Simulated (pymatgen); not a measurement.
# From powder lines to a crystal structure

A compound of titanium and carbon in the ratio 1 : 1, with a density of 4.94 g/cm³, gives this powder pattern with X-rays of 1.39222 Å. What is its structure?

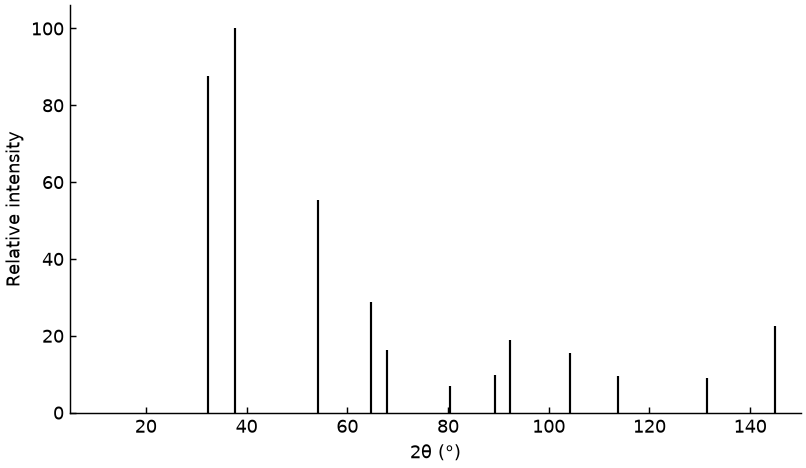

## Solution

1. With X-rays of 1.39222 Å the first seven lines stand at 2θ = 32.42°, 37.61°, 54.25°, 64.63°, 67.89°, 80.30° and 89.27°. Their sin² θ stand to each other as 3, 4, 8, 11, 12, 16 and 19, sums of three squares. Only lines with all indices odd or all even occur, so the lattice is face-centred cubic, with a = 4.319 Å.
2. A formula unit weighs 59.9 g/mol. With the density of 4.94 g/cm³ the cell holds ρa³N_A/M = 4.00 of them, so four.
3. Four titanium atoms on a face-centred lattice leave two likely places for the four carbon atoms: halfway along the edges (rock salt) or at a quarter of the cell's diagonals (zinc blende). In rock salt the two kinds scatter in phase for (200) and in opposite phase for (111); in zinc blende it is (200) that they weaken. Counting electrons, (200) should have about 1.7 times the intensity of (111) in rock salt and 0.27 times in zinc blende. The pattern shows 1.1, so it is rock salt.

TiC has the rock salt structure, space group Fm3̄m, a = 4.319 Å. Each atom has six neighbours of the other kind at a/2 = 2.16 Å. (The pattern is a simulation.)

The run (pymatgen, X-ray powder pattern, TiC) took 2.8 s on 1 thread of Arm Neoverse N1, shared host.
